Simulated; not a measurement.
# Optical spectrum of VSe2 (model structure), level by level, part 2 of 2

How far do the settings move the optical read-outs of VSe2 (model structure)? The cell was made here by substitution or stacking, whether or not such a phase is known.

DFT, PBE, plane-wave PAW, default files, scalar-relativistic, independent-particle optical response without local fields.

So far. Step 4 (Spin-orbit coupling): The static polarisability goes from 11.0 to 11.1 Å, the least direct gap goes from 0.678 to 0.629 eV, the onset goes from 0.678 to 0.629 eV and the strongest peak goes from 3.13 to 3.01 eV, at 7.4 times the base run's time. Step 6 (Functional PBEsol): The static polarisability goes from 11.0 to 11.6 Å, the least direct gap goes from 0.678 to 0.692 eV, the onset goes from 0.678 to 0.692 eV and the strongest peak goes from 3.13 to 3.12 eV, at about the same cost.

### Step 7. Functional r2SCAN

The geometry of step 3 again, with the functional and the cutoff changed.

One rung up from the GGA: a meta-GGA.

This step: DFT, r2SCAN, plane-wave PAW, default files, scalar-relativistic, independent-particle optical response without local fields.

Input file input.yaml:

```yaml
crystal:
  lattice:
    - [3.3394796268, 0.0, 0.0]
    - [-1.6697398134, 2.8920741922, 0.0]
    - [0.0, 0.0, 18.2]
  atoms:
    - { symbol: Se, position: [0.3333333333, 0.6666666667, 0.5878237791] }
    - { symbol: Se, position: [0.3333333333, 0.6666666667, 0.4121762209] }
    - { symbol: V, position: [0.0, 0.0, 0.5], spin: 2.0 }
magnetization:
  spin_polarized: true
kpoints:
  mp_grid: { grid: [9, 9, 1] }
scf:
  occupations: { method: gaussian, width: 0.02 }
hamiltonian:
  xc: r2scan
  pseudopotentials: { kind: paw }
output:
  optics:
    e_range: [0, 12]
    de: 0.05
    sigma: 0.1
    nscf_kmesh: { grid: [18, 18, 1] }
    bands: { spectra_wanted_up_to: 12 }
```

Total energies of two functionals don't compare. The cutoff isn't typed and follows the default for these files.

Run with:

```
dft run input.yaml --threads 4 --pin off --max-ram 8192MiB --backend cpu --events-out ev --progress --plain --runs-dir out
```

Numbers of over 12 decimals in the logs are rounded to 6 here.

Output:

```text
[...]
Crystal: 3 atoms, lattice volume = 175.776 Å³
Basis set: ecut = 500 eV, 4399 PW (Γ), exchange–correlation on 100×100×540 points (64 copies of the dense FFT grid, shifted against one another)
Bands: 29, of which v1, the nominal top of the filled ones, is band 23 counted from 1 (22 counted from 0)
[...]
k-points: 12 of 81 (time reversal used)
[...]
SCF 1 converged in 21 iterations: F = -13875.797404 eV  dr2 = 6.78e-12
[...]
SCF converged after 21 iterations
Magnetization: 1.0000 μB (23.0000 up, 22.0000 down)
[...]
Free energy (F): -13875.797404 eV
[...]
Fermi energy:    -0.124139 eV
[...]
(head of the table of spectra)
# eps_inf(xx yy zz) = 7.258070 7.258070 3.764823
# eps_inf_bands = all
# eps_inf_summed_bands(xx yy zz) = 7.226250 7.226250 3.734779
# eps_inf_completed(xx yy zz) = 7.258070 7.258070 3.764823
# k_sum = mesh_cells
# eps2_relative_error = 0.0010
# eps_inf_relative_error = 0.0039
# f_sum_n_eff(xx yy zz) = 19.103938 19.103938 19.271770 of n_electrons = 45.000000
# f_sum_n_eff_momentum_only(xx yy zz) = 14.968212 14.968212 15.012628
# n_bands = 50
# n_bands_set_by = photon_energy
# valid_up_to_ev = 15.684211
# evaluated_top_ev = 87.850000
# all_electron_strengths = true
# band_completion = completed
# lanczos_steps = 9
# wanted_up_to_ev = 12.000000
# change_inside_cells = 0.0009 (estimated)
```

Run time: 64 s. Hardware: 4 threads of Intel Xeon Platinum 8488C (Sapphire Rapids), shared host; peak memory 2.1 GiB.

Numbers from this step:

| Quantity | Value |
| --- | --- |
| magnetization | 1 μB |
| absolute magnetization | 1.592 μB |
| site moments | -0.1046, -0.1046, 1.072 μB |
| static polarisability along x | 9.064 Å |
| onset (0.5 % absorbance, or the direct gap if higher) | 0.6443 eV |
| strongest absorbance peak | 3.363 eV |
| peak absorbance | 18.64 % |
| least direct gap on the mesh | 0.6443 eV |
| bands summed | 50 |
| spectra valid up to | 15.68 eV |
| program's estimate of the k-sum error in Im epsilon | 0.1 % |
| electrons in the f-sum | 19.10 |

The absorbance of the free sheet has structure finer than the step of the table below, so its rows give means over 0.5 eV, whole bins alone (the curve runs from 0 to 12 eV). Peaks (eV: height): base run 1.85: 9.25, 3.15: 19.7, 4.95: 14.9, 9.05: 17.9; functional r2SCAN 2.00: 9.05, 3.35: 18.6, 9.85: 18.1.

The runs together. Absorbance of the free sheet against photon energy; means over each step:

| photon energy (eV) | base run (%) | functional r2SCAN (%) |
| --- | --- | --- |
| 0.5 | 0.334 | 0.435 |
| 1.0 | 5.47 | 2.15 |
| 1.5 | 6.01 | 6.21 |
| 2.0 | 7.20 | 8.13 |
| 2.5 | 8.84 | 7.07 |
| 3.0 | 17.6 | 12.5 |
| 3.5 | 17.3 | 17.5 |
| 4.0 | 14.7 | 15.9 |
| 4.5 | 12.7 | 14.9 |
| 5.0 | 12.4 | 13.0 |
| 5.5 | 6.83 | 8.24 |
| 6.0 | 3.67 | 6.49 |
| 6.5 | 2.88 | 3.43 |
| 7.0 | 2.70 | 2.23 |
| 7.5 | 3.78 | 2.77 |
| 8.0 | 7.12 | 2.31 |
| 8.5 | 11.4 | 5.49 |
| 9.0 | 16.8 | 10.3 |
| 9.5 | 14.4 | 15.0 |
| 10.0 | 13.7 | 16.5 |
| 10.5 | 13.8 | 14.5 |
| 11.0 | 9.21 | 14.3 |
| 11.5 | 9.35 | 12.6 |

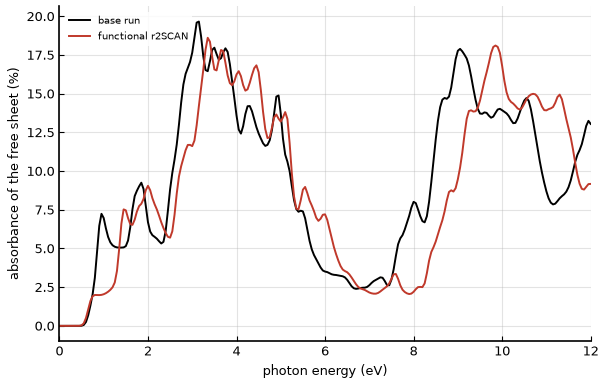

Absorbance of the free sheet, plotted against photon energy.

The static polarisability goes from 11.0 to 9.06 Å, the least direct gap goes from 0.678 to 0.644 eV, the onset goes from 0.678 to 0.644 eV and the strongest peak goes from 3.13 to 3.36 eV, at 1.9 times the base run's time.

### Step 8. Settings drawn wide

Against step 3, at the same geometry, the band count and the density grid change.

A run with unusual but legal settings.

This step: DFT, PBE, plane-wave PAW, default files, scalar-relativistic, independent-particle optical response without local fields.

Changes to input.yaml since step 7:

```diff
@@ -15,4 +15,5 @@
   occupations: { method: gaussian, width: 0.02 }
+  n_extra_bands: 32
 hamiltonian:
-  xc: r2scan
+  xc: pbe
   pseudopotentials: { kind: paw }
@@ -25 +26,3 @@
     bands: { spectra_wanted_up_to: 12 }
+basis:
+  ecutrho_ratio: 12
```

Output:

```text
[...]
Crystal: 3 atoms, lattice volume = 175.776 Å³
Basis set: ecut = 420 eV, 3493 PW (Γ)
Bands: 55, of which v1, the nominal top of the filled ones, is band 23 counted from 1 (22 counted from 0)
[...]
k-points: 12 of 81 (time reversal used)
[...]
SCF 1 converged in 14 iterations: F = -13852.704472 eV  dr2 = 2.19e-12
[...]
SCF converged after 14 iterations
Magnetization: 1.0000 μB (23.0000 up, 22.0000 down)
[...]
Free energy (F): -13852.704472 eV
[...]
Fermi energy:    0.005540 eV
[...]
(head of the table of spectra)
# eps_inf(xx yy zz) = 8.579748 8.579748 4.113487
# eps_inf_bands = all
# eps_inf_summed_bands(xx yy zz) = 8.552519 8.552519 4.087904
# eps_inf_completed(xx yy zz) = 8.579748 8.579748 4.113487
# k_sum = mesh_cells
# eps2_relative_error = 0.0011
# eps_inf_relative_error = 0.0038
# f_sum_n_eff(xx yy zz) = 18.632374 18.632374 18.774646 of n_electrons = 45.000000
# f_sum_n_eff_momentum_only(xx yy zz) = 16.053227 16.053227 16.109834
# n_bands = 55
# valid_up_to_ev = 17.679546
# evaluated_top_ev = 86.950000
# all_electron_strengths = true
# band_completion = completed
# lanczos_steps = 7
# wanted_up_to_ev = 12.000000
# change_inside_cells = 0.0003 (estimated)
```

Wall time 38 s (4 threads); peak memory 1.6 GiB.

This step gave:

- absolute magnetization: 1.315 μB
- site moments: -0.05568, -0.05568, 0.9266 μB
- static polarisability along x: 10.98 Å
- onset (0.5 % absorbance, or the direct gap if higher): 0.6784 eV
- strongest absorbance peak: 3.128 eV
- peak absorbance: 19.76 %
- least direct gap on the mesh: 0.6784 eV
- bands summed: 55
- spectra valid up to: 17.68 eV
- program's estimate of the k-sum error in Im epsilon: 0.11 %
- electrons in the f-sum: 18.63

The absorbance of the free sheet has structure finer than the step of the table below, so its rows give means over 0.5 eV, whole bins alone (the curve runs from 0 to 12 eV). Peaks (eV: height): base run 1.85: 9.25, 3.15: 19.7, 4.95: 14.9, 9.05: 17.9; settings drawn wide 1.85: 9.25, 3.15: 19.7, 4.95: 14.9, 9.05: 17.8.

The runs together. The absorbance of the free sheet by photon energy; means over each step:

| photon energy (eV) | base run (%) | settings drawn wide (%) |
| --- | --- | --- |
| 0.5 | 0.334 | 0.334 |
| 1.0 | 5.47 | 5.47 |
| 1.5 | 6.01 | 6.01 |
| 2.0 | 7.20 | 7.20 |
| 2.5 | 8.84 | 8.84 |
| 3.0 | 17.6 | 17.6 |
| 3.5 | 17.3 | 17.3 |
| 4.0 | 14.7 | 14.7 |
| 4.5 | 12.7 | 12.7 |
| 5.0 | 12.4 | 12.4 |
| 5.5 | 6.83 | 6.83 |
| 6.0 | 3.67 | 3.67 |
| 6.5 | 2.88 | 2.88 |
| 7.0 | 2.70 | 2.68 |
| 7.5 | 3.78 | 3.80 |
| 8.0 | 7.12 | 7.14 |
| 8.5 | 11.4 | 11.4 |
| 9.0 | 16.8 | 16.7 |
| 9.5 | 14.4 | 14.4 |
| 10.0 | 13.7 | 13.7 |
| 10.5 | 13.8 | 13.8 |
| 11.0 | 9.21 | 9.21 |
| 11.5 | 9.35 | 9.33 |

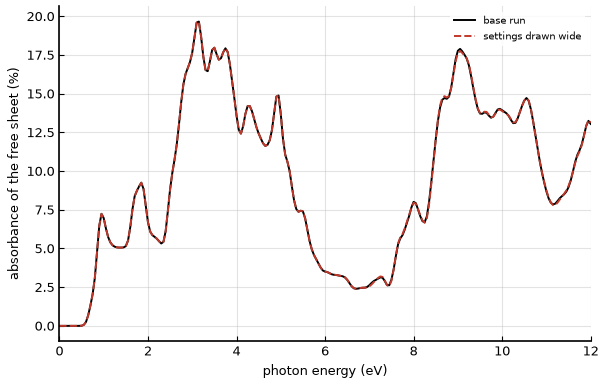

Absorbance of the free sheet, plotted against photon energy.

The static polarisability stays at 11.0 Å, the least direct gap stays at 0.678 eV, the onset stays at 0.678 eV and the strongest peak stays at 3.13 eV, at about the same cost.

### Step 9. Runs side by side

Missteps, static runs and runs along another axis are left out of this table.

Times are for 4 threads of Intel Xeon Platinum 8488C (Sapphire Rapids), shared host. The runs compared:

| no. | run | static polarisability along x (Å) | strongest absorbance peak (eV) | onset (0.5 % absorbance, or the direct gap if higher) (eV) | time | memory (GiB) |
| --- | --- | --- | --- | --- | --- | --- |
| 1 | spectrum | 10.98 | 3.128 | 0.6784 | 33 s | 1.6 |
| 2 | spin-orbit coupling | 11.06 | 3.010 | 0.6290 | 4.1 min | 3.4 |
| 3 | functional PBEsol | 11.55 | 3.122 | 0.6924 | 33 s | 1.6 |
| 4 | functional r2SCAN | 9.064 | 3.363 | 0.6443 | 64 s | 2.1 |
| 5 | settings drawn wide | 10.98 | 3.128 | 0.6784 | 38 s | 1.6 |

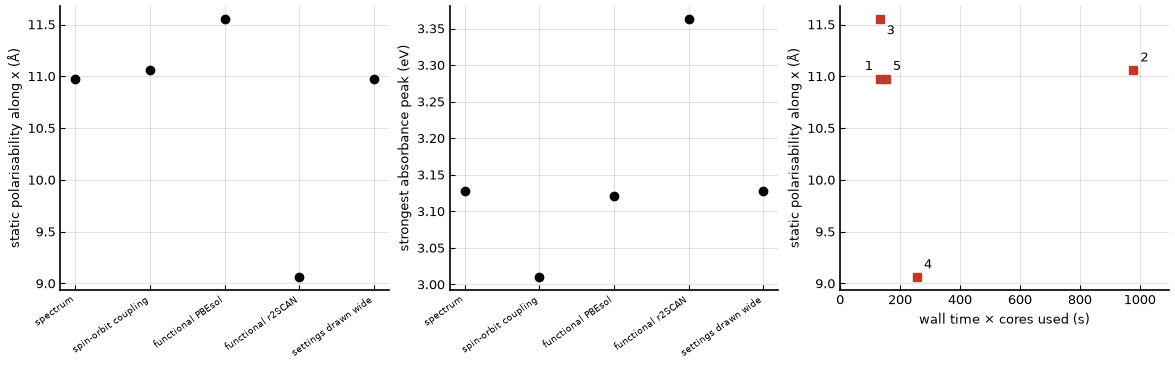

The series as plots; the last panel sets the first result against cost, with the runs numbered as in the table.

### Step 10. Summary of results

```
static polarisability along x                         : 11.0 Å
onset (0.5 % absorbance, or the direct gap if higher) : 0.678 eV
strongest absorbance peak                             : 3.13 eV
peak absorbance                                       : 19.8 %
```

**Reading.** The static polarisability, missteps apart, moves most in “functional r2SCAN” (-17 %) and “functional PBEsol” (+5 %). It changes by under 1 % in “spin-orbit coupling” and “settings drawn wide”. Lines 0.1 eV wide carry a tail of absorption under the direct gap, past the threshold already at 0.63 eV. Across the runs of step 9 the static polarisability along x runs from 9.06 Å (functional r2SCAN) to 11.6 Å (functional PBEsol), while the wall time spans a factor of 7.4. Excitons and phonon-assisted transitions are missing, and so are local fields; PBE gaps are as a rule too small, which pulls the onset down and the polarisability up. In the base run ε includes the program's bounded estimate of what the bands above those summed add. The magnetic state comes from one start and need not be the lowest. In the base run the cell is 18.2 Å high, and the in-plane polarisability is (ε − 1) times that height over 4π; a run in another cell uses its own height.

[Logs are printed without paths, hosts, clocks, repeated set-up lines and the standing remarks that a program may print on its own settings, such as how far it seeks lower states.]

[Hosts, paths, dates, database ids (printed as entryN), source tags and the programs' standing remarks are cut or masked in the printed files.]
